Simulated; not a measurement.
**Geometry relaxation, with input and output: AuC32 (part 1 of 3)**

AuC32 (slab, 33 atoms in the cell), computed with DFT PBE+D3(BJ), scalar-relativistic, plane waves, PAW, spin-polarised.

The structure derives from a Materials Project entry. It belongs to a series of runs on one base structure; here: Au at a top C site, atoms relaxed.

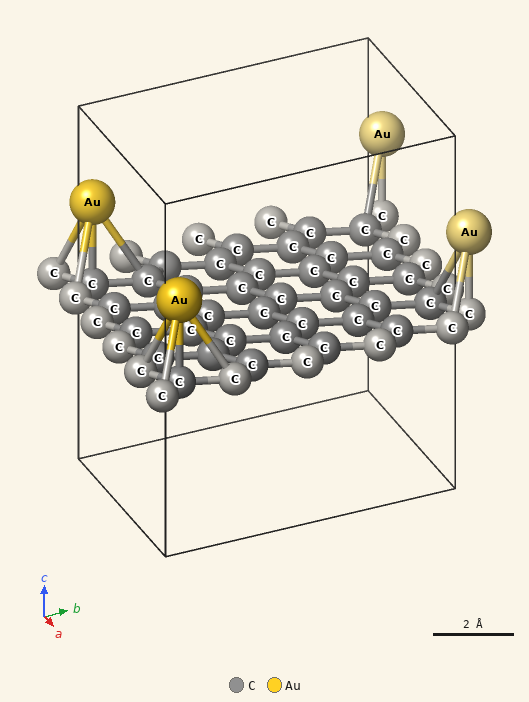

The starting structure (ball-and-stick view of the cell of the calculation, with the vacuum cut short, seen slightly off an axis; neighbours outside the cell are drawn fainter). An atom can appear more than once, as a periodic image.

Key numbers:

```tsv
quantity	value
outcome	converged
electrons treated	147
free energy	−21179.7160 eV
work function, top face	4.80 eV
work function, bottom face	4.23 eV
Fermi energy	−2.354 eV
gap on the k-point mesh	0.11 eV by band count, under the smearing
net moment of the cell	0.97 μB
integrated absolute moment	1.47 μB
final volume	1694.97 Å³
work function (upper face)	4.80 eV
largest force (length of the vector) at the end	0.025 eV/Å
hardware	4 threads of Intel Xeon (Granite Rapids), 32 GiB of memory available, shared host
wall time	5.2 min (CPU time 19 min)
peak memory	6.4 GiB
```

Notes:

Spin–orbit coupling is left out, which matters for Au.

Input file:
```yaml
crystal:
  lattice:
    - [9.8632480249, 0.0, 0.0]
    - [-4.9316240125, 8.541113142, 0.0]
    - [0.0, 0.0, 20.12]
  atoms:
    - { symbol: C, position: [0.0208365259, 0.0416730518, 0.4473161034] }
    - { symbol: C, position: [0.0208365259, 0.2916730518, 0.4473161034] }
    - { symbol: C, position: [0.0208365259, 0.5416730518, 0.4473161034] }
    - { symbol: C, position: [0.0208365259, 0.7916730518, 0.4473161034] }
    - { symbol: C, position: [0.2708365259, 0.0416730518, 0.4473161034] }
    - { symbol: C, position: [0.2708365259, 0.2916730518, 0.4473161034] }
    - { symbol: C, position: [0.2708365259, 0.5416730518, 0.4473161034] }
    - { symbol: C, position: [0.2708365259, 0.7916730518, 0.4473161034] }
    - { symbol: C, position: [0.5208365259, 0.0416730518, 0.4473161034] }
    - { symbol: C, position: [0.5208365259, 0.2916730518, 0.4473161034] }
    - { symbol: C, position: [0.5208365259, 0.5416730518, 0.4473161034] }
    - { symbol: C, position: [0.5208365259, 0.7916730518, 0.4473161034] }
    - { symbol: C, position: [0.7708365259, 0.0416730518, 0.4473161034] }
    - { symbol: C, position: [0.7708365259, 0.2916730518, 0.4473161034] }
    - { symbol: C, position: [0.7708365259, 0.5416730518, 0.4473161034] }
    - { symbol: C, position: [0.7708365259, 0.7916730518, 0.4473161034] }
    - { symbol: C, position: [0.1041634741, 0.2083269482, 0.4473161034] }
    - { symbol: C, position: [0.1041634741, 0.4583269482, 0.4473161034] }
    - { symbol: C, position: [0.1041634741, 0.7083269482, 0.4473161034] }
    - { symbol: C, position: [0.1041634741, 0.9583269482, 0.4473161034] }
    - { symbol: C, position: [0.3541634741, 0.2083269482, 0.4473161034] }
    - { symbol: C, position: [0.3541634741, 0.4583269482, 0.4473161034] }
    - { symbol: C, position: [0.3541634741, 0.7083269482, 0.4473161034] }
    - { symbol: C, position: [0.3541634741, 0.9583269482, 0.4473161034] }
    - { symbol: C, position: [0.6041634741, 0.2083269482, 0.4473161034] }
    - { symbol: C, position: [0.6041634741, 0.4583269482, 0.4473161034] }
    - { symbol: C, position: [0.6041634741, 0.7083269482, 0.4473161034] }
    - { symbol: C, position: [0.6041634741, 0.9583269482, 0.4473161034] }
    - { symbol: C, position: [0.8541634741, 0.2083269482, 0.4473161034] }
    - { symbol: C, position: [0.8541634741, 0.4583269482, 0.4473161034] }
    - { symbol: C, position: [0.8541634741, 0.7083269482, 0.4473161034] }
    - { symbol: C, position: [0.8541634741, 0.9583269482, 0.4473161034] }
    - { symbol: Au, position: [0.0208365259, 0.0416730518, 0.5526838966], spin: 1.0 }
basis:
  ecutwfc: 600.0
  fft_grid_basis: typed
kpoints:
  mp_grid: { grid: [3, 3, 1] }
hamiltonian:
  xc: pbe
  dispersion: d3bj
  pseudopotentials: { kind: paw }
scf:
  occupations: { method: gaussian, width: 0.05 }
output:
  forces: true
  eigenvalues: true
  populations: true
efield:
  axis: 3
  dipole_correction: true
  ramp_width: 0.04
magnetization:
  spin_polarized: true
relax:
  adjacent_minimum: "off"
  f_tol: 0.04
  max_steps: 40
```

Launched with:
```bash
dft run input.yaml --threads 4 --pin off --max-ram 8847MiB --backend cpu --events-out ev --progress --plain --runs-dir out
```

The program's output:
```
Engine: dft, x86_64-unknown-linux-gnu
Pseudopotentials: kind: paw
Pseudopotential: C, paw, valence charge 4, recommended cutoff 420 eV (normal), C.paw
Pseudopotential: Au, paw, valence charge 19, recommended cutoff 420 eV (normal), Au.paw
Functional definition: PBE
  parameter kappa = 0.804
  parameter beta = 0.06672455060314922
  exchange = pbe_x(kappa = kappa, mu = beta*pi^2/3)
  correlation = pbe_c(beta = beta)
Crystal: 33 atoms, lattice volume = 1694.972 Å³
Basis set: ecut = 600 eV, 56553 PW (Γ), exchange–correlation on 160×160×324 points (8 copies of the dense FFT grid, shifted against one another)
Bands: 107, of which v1, the nominal top of the filled ones, is band 74 counted from 1 (73 counted from 0)
Symmetry: 2 space group operations
k-points: 4 of 9 (time reversal used)
Non-local potential: C, projectors of the file, l = 0: 2, l = 1: 2, l = 2: 1
Non-local potential: Au, projectors of the file, l = 0: 3, l = 1: 2, l = 2: 2, l = 3: 1
PAW form: soft (Blöchl's): semilocal exchange-correlation on the pseudo side does not see the compensation charge
PAW one-centre angular grid: C, 110 points (default); XC on 64 Gauss nodes
PAW one-centre angular grid: Au, 590 points (default); XC on 64 Gauss nodes
Initial density: superposition of atomic densities (neutral atoms: chi_scale 0, normalization atom)
Starting moments: Σ|m| = 1 μB on 1 of 33 sites
Initial wavefunctions: pseudopotential atomic-orbital guess
Functional: x = pbe(κ = 0.804, μ = 0.2195149727645171), c = pbe(β = 0.06672455060314922)
SCF iter   1: F=—  HF=-21200.953406 eV  |F-HF|=—  |Δ(HF+E_count)|=         —  Δρ=3.15e-2 (↑3.15e-2 ↓2.99e-2)  dr2=1.11e2  dr2_m=1.24e-1  M=0.703 μB ∫|m|=0.996 μB  β_m=0.30  ethr=3.10e-3  p=0.000 e·Å  D=4.72e-8 V/Å  ΔV_dip=-0.00 eV  dr2_dipole=2.43e0  V_vac-E_F(+/−)=6.81/6.81 eV  ⟨swp⟩=8.9  Hψ=4541  notcnv=0  defer=127
efield: sawtooth ramp at fractional position 0.9800 (placed from the atoms, in the widest stretch of the axis that holds none; the zero of the levels goes with the place), width 0.0400; the density the first Hamiltonian is built on has a dipole p = 0.000 e·Å; the dipole correction subtracts the counter field D = 4.72e-8 V/Å, which shifts the + side's vacuum level by -0.00 eV against the − side's; the planar-averaged density in the ramp window peaks in size at 3.1e-7 e/Å³
preconditioner: auto → Resta (q_TF=auto, 1.815 Å⁻¹)  ε∞=1.5  [insulator: Δε(μ)=0.077 eV  Ē_g=15.298 eV  σ=0.050 eV  W_gap=0.57  n_scr=172 (ndim 8)  ℏωp=10.6 eV  f_vac=0.759  D(μ)=5.69/eV (n_scr^D=10)  ε∞_Penn≈1.5  vacuum switching on, ρ_ref=1.7e-2 e/Å³]
spin=Collinear: Resta preconditioning applied to the charge; magnetization (m = ρ↑ − ρ↓) channel mixes plain (no charge-response kernel on spin).
SCF iter   2: F=—  HF=-21192.740962 eV  |F-HF|=—  |Δ(HF+E_count)|=    8.21e0  Δρ=2.32e-2 (↑1.78e-2 ↓2.32e-2)  dr2=4.50e1  dr2_m=4.39e-1  M=0.027 μB ∫|m|=0.071 μB  β_m=0.30  ethr=3.10e-3  p=1.592 e·Å  D=1.70e-1 V/Å  ΔV_dip=-3.42 eV  dr2_dipole=2.53e0  V_vac-E_F(+/−)=5.04/8.46 eV  ⟨swp⟩=8.0  Hψ=2633  notcnv=0  defer=218  κ⁻¹=1.0e0(r=1)
SCF iter   3: F=—  HF=-21183.089677 eV  |F-HF|=—  |Δ(HF+E_count)|=    9.65e0  Δρ=1.49e-2 (↑1.30e-2 ↓1.49e-2)  dr2=1.30e1  dr2_m=1.70e-1  M=0.541 μB ∫|m|=0.554 μB  β_m=0.30  ethr=3.10e-3  p=0.507 e·Å  D=5.42e-2 V/Å  ΔV_dip=-1.09 eV  dr2_dipole=4.04e-1  V_vac-E_F(+/−)=5.67/6.76 eV  ⟨swp⟩=5.0  Hψ=1735  notcnv=0  defer=210  κ⁻¹=1.7e-2(r=2)
SCF iter   4: F=—  HF=-21180.759079 eV  |F-HF|=—  |Δ(HF+E_count)|=    2.33e0  Δρ=9.41e-3 (↑9.41e-3 ↓6.11e-3)  dr2=1.07e1  dr2_m=8.41e-2  M=0.512 μB ∫|m|=0.522 μB  β_m=0.30  ethr=3.10e-3  p=-0.597 e·Å  D=-6.37e-2 V/Å  ΔV_dip=1.28 eV  dr2_dipole=6.84e-1  V_vac-E_F(+/−)=4.66/3.38 eV  ⟨swp⟩=3.6  Hψ=1751  notcnv=0  defer=210  κ⁻¹=6.0e-3(r=3)
SCF iter   5: F=—  HF=-21179.196090 eV  |F-HF|=—  |Δ(HF+E_count)|=    1.56e0  Δρ=3.06e-3 (↑3.06e-3 ↓2.54e-3)  dr2=1.48e-1  dr2_m=5.06e-2  M=0.801 μB ∫|m|=0.868 μB  β_m=0.30  ethr=3.10e-3  p=-0.183 e·Å  D=-1.96e-2 V/Å  ΔV_dip=0.39 eV  dr2_dipole=4.10e-4  V_vac-E_F(+/−)=4.61/4.22 eV  ⟨swp⟩=3.1  Hψ=1322  notcnv=0  defer=202  κ⁻¹=1.2e-3(r=4)
SCF iter   6: F=—  HF=-21179.240034 eV  |F-HF|=—  |Δ(HF+E_count)|=   4.39e-2  Δρ=1.95e-3 (↑1.92e-3 ↓1.95e-3)  dr2=1.61e-1  dr2_m=2.97e-2  M=0.787 μB ∫|m|=0.911 μB  β_m=0.30  ethr=1.01e-4  p=-0.149 e·Å  D=-1.59e-2 V/Å  ΔV_dip=0.32 eV  dr2_dipole=1.21e-2  V_vac-E_F(+/−)=4.56/4.24 eV  ⟨swp⟩=3.9  Hψ=1682  notcnv=0  defer=210  κ⁻¹=5.6e-5(r=5)
SCF iter   7: F=—  HF=-21179.306424 eV  |F-HF|=—  |Δ(HF+E_count)|=   6.64e-2  Δρ=1.58e-3 (↑1.58e-3 ↓1.30e-3)  dr2=4.84e-1  dr2_m=1.52e-2  M=0.556 μB ∫|m|=0.701 μB  β_m=1.20  ethr=1.01e-4  p=-0.327 e·Å  D=-3.49e-2 V/Å  ΔV_dip=0.70 eV  dr2_dipole=4.92e-2  V_vac-E_F(+/−)=4.75/4.04 eV  ⟨swp⟩=3.8  Hψ=1107  notcnv=0  defer=209
Mixer restart at iter 7: flushing history
spin-set hold released at iteration 7 (site moments contracting): the magnetisation degrees of freedom join the quasi-Newton model from the next iteration; the mixer history was flushed
SCF iter   8: F=—  HF=-21179.328939 eV  |F-HF|=—  |Δ(HF+E_count)|=   2.25e-2  Δρ=1.57e-3 (↑1.57e-3 ↓1.01e-3)  dr2=5.89e-1  dr2_m=2.57e-3  M=0.655 μB ∫|m|=0.885 μB  β_m=0.23  ethr=1.01e-4  p=-0.098 e·Å  D=-1.04e-2 V/Å  ΔV_dip=0.21 eV  dr2_dipole=5.58e-2  V_vac-E_F(+/−)=4.52/4.31 eV  ⟨swp⟩=3.8  Hψ=1366  notcnv=0  defer=216
density mixer auto → msr1: gapped (density of states about μ 0.21 of a free-electron gas's, 172 screened modes)
SCF iter   9: F=—  HF=-21179.265921 eV  |F-HF|=—  |Δ(HF+E_count)|=   6.30e-2  Δρ=7.20e-4 (↑6.99e-4 ↓7.20e-4)  dr2=2.95e-3  dr2_m=7.12e-3  M=0.865 μB ∫|m|=1.070 μB  β_m=0.45  ethr=1.01e-4  p=-0.217 e·Å  D=-2.32e-2 V/Å  ΔV_dip=0.47 eV  dr2_dipole=2.10e-4  V_vac-E_F(+/−)=4.68/4.21 eV  ⟨swp⟩=2.9  Hψ=1039  notcnv=0  defer=214
SCF iter  10: F=—  HF=-21179.280726 eV  |F-HF|=—  |Δ(HF+E_count)|=   1.48e-2  Δρ=4.83e-4 (↑4.83e-4 ↓4.71e-4)  dr2=4.57e-4  dr2_m=3.36e-3  M=0.892 μB ∫|m|=1.162 μB  β_m=0.72  ethr=2.01e-6  p=-0.230 e·Å  D=-2.45e-2 V/Å  ΔV_dip=0.49 eV  dr2_dipole=1.02e-5  V_vac-E_F(+/−)=4.69/4.20 eV  ⟨swp⟩=2.6  Hψ=1531  notcnv=0  defer=208
SCF iter  11: F=—  HF=-21179.291422 eV  |F-HF|=—  |Δ(HF+E_count)|=   1.07e-2  Δρ=2.15e-4 (↑1.71e-4 ↓2.15e-4)  dr2=1.80e-3  dr2_m=3.83e-4  M=0.939 μB ∫|m|=1.350 μB  β_m=0.63  ethr=3.11e-7  p=-0.246 e·Å  D=-2.62e-2 V/Å  ΔV_dip=0.53 eV  dr2_dipole=4.08e-7  V_vac-E_F(+/−)=4.73/4.20 eV  ⟨swp⟩=3.9  Hψ=1647  notcnv=0  defer=208
SCF iter  12: F=—  HF=-21179.291493 eV  |F-HF|=—  |Δ(HF+E_count)|=   7.18e-5  Δρ=1.38e-4 (↑1.38e-4 ↓1.31e-4)  dr2=3.30e-4  dr2_m=2.58e-4  M=0.948 μB ∫|m|=1.392 μB  β_m=0.66  ethr=3.11e-7  p=-0.246 e·Å  D=-2.63e-2 V/Å  ΔV_dip=0.53 eV  dr2_dipole=1.08e-5  V_vac-E_F(+/−)=4.73/4.20 eV  ⟨swp⟩=3.1  Hψ=1456  notcnv=0  defer=208
SCF iter  13: F=—  HF=-21179.291922 eV  |F-HF|=—  |Δ(HF+E_count)|=   4.29e-4  Δρ=9.22e-5 (↑9.20e-5 ↓9.22e-5)  dr2=2.47e-4  dr2_m=1.15e-4  M=0.960 μB ∫|m|=1.451 μB  β_m=0.66  ethr=2.25e-7  p=-0.243 e·Å  D=-2.59e-2 V/Å  ΔV_dip=0.52 eV  dr2_dipole=2.63e-7  V_vac-E_F(+/−)=4.72/4.20 eV  ⟨swp⟩=2.5  Hψ=1226  notcnv=0  defer=208
SCF iter  14: F=—  HF=-21179.292093 eV  |F-HF|=—  |Δ(HF+E_count)|=   1.71e-4  Δρ=5.98e-5 (↑5.60e-5 ↓5.98e-5)  dr2=9.16e-5  dr2_m=4.52e-5  M=0.969 μB ∫|m|=1.504 μB  β_m=0.64  ethr=1.68e-7  p=-0.241 e·Å  D=-2.58e-2 V/Å  ΔV_dip=0.52 eV  dr2_dipole=4.13e-6  V_vac-E_F(+/−)=4.72/4.20 eV  ⟨swp⟩=2.1  Hψ=1232  notcnv=0  defer=208
SCF iter  15: F=—  HF=-21179.292154 eV  |F-HF|=—  |Δ(HF+E_count)|=   6.06e-5  Δρ=4.01e-5 (↑4.01e-5 ↓2.76e-5)  dr2=5.72e-5  dr2_m=1.59e-5  M=0.973 μB ∫|m|=1.533 μB  β_m=0.60  ethr=2.72e-8  p=-0.241 e·Å  D=-2.57e-2 V/Å  ΔV_dip=0.52 eV  dr2_dipole=6.19e-6  V_vac-E_F(+/−)=4.72/4.20 eV  ⟨swp⟩=37.9  Hψ=9578  notcnv=0
iter 16 did not close the SCF: its close was put off for a magnetic moment that had not settled (scf_convergence_deferred on its scf_iter line)
SCF iter  16: F=-21179.292170 eV  HF=-21179.292179 eV  |F-HF|=8.85e-6  |Δ(HF+E_count)|=   2.47e-5  Δρ=9.60e-6 (↑9.60e-6 ↓5.69e-6)  dr2=9.97e-6  dr2_m=3.85e-7  M=0.976 μB ∫|m|=1.554 μB  β_m=0.62  ethr=2.72e-8  p=-0.243 e·Å  D=-2.60e-2 V/Å  ΔV_dip=0.52 eV  dr2_dipole=7.30e-7  V_vac-E_F(+/−)=4.72/4.20 eV  ⟨swp⟩=12.5  Hψ=3937  notcnv=0
iter 17 did not close the SCF: its close was put off for a magnetic moment that had not settled (scf_convergence_deferred on its scf_iter line)
SCF iter  17: F=-21179.292175 eV  HF=-21179.292178 eV  |F-HF|=3.16e-6  |Δ(HF+E_count)|=   7.06e-7  Δρ=5.32e-6 (↑5.32e-6 ↓4.89e-6)  dr2=3.60e-6  dr2_m=1.14e-7  M=0.976 μB ∫|m|=1.548 μB  β_m=0.53  ethr=6.79e-9  p=-0.244 e·Å  D=-2.61e-2 V/Å  ΔV_dip=0.52 eV  dr2_dipole=1.14e-7  V_vac-E_F(+/−)=4.72/4.20 eV  ⟨swp⟩=7.1  Hψ=3314  notcnv=0
SCF iter  18: F=-21179.292177 eV  HF=-21179.292177 eV  |F-HF|=1.54e-8  |Δ(HF+E_count)|=   5.03e-7  Δρ=2.08e-6 (↑2.08e-6 ↓1.90e-6)  dr2=1.21e-7  dr2_m=3.63e-8  M=0.976 μB ∫|m|=1.550 μB  ethr=2.45e-9  p=-0.244 e·Å  D=-2.61e-2 V/Å  ΔV_dip=0.52 eV  dr2_dipole=7.03e-9  V_vac-E_F(+/−)=4.72/4.20 eV  ⟨swp⟩=6.4  Hψ=2763  notcnv=0
SCF 1 converged in 18 iterations: F = -21179.292177 eV  dr2 = 1.21e-7
  greatest PAW one-centre occupation: 1.001 electrons in one spin orbital (limit 2), on the Au atom at site 32 (counted from 0), in its partial waves of l = 0
relax step   1: F+E_penalty+E_count = -21179.29217736 eV  Δ(F+E_penalty+E_count) = +0.000e0 eV  max|allowed force component| = 2.213e0 eV/Å  Δτ_max = 0.0000 Å  (18 SCF iters, dr2 threshold 4.00e-5 eV, accepted)
Initial density: handed on by an earlier stage of this run
Starting moments: Σ|m| = 1 μB on 1 of 33 sites; this step starts from the density that it was given
Initial wavefunctions: those handed on with the density
iter 1 solved again at ethr=1.14e-4 eV; its pass at ethr=3.10e-3 eV (dr2=1.68e-1 eV) is discarded
```
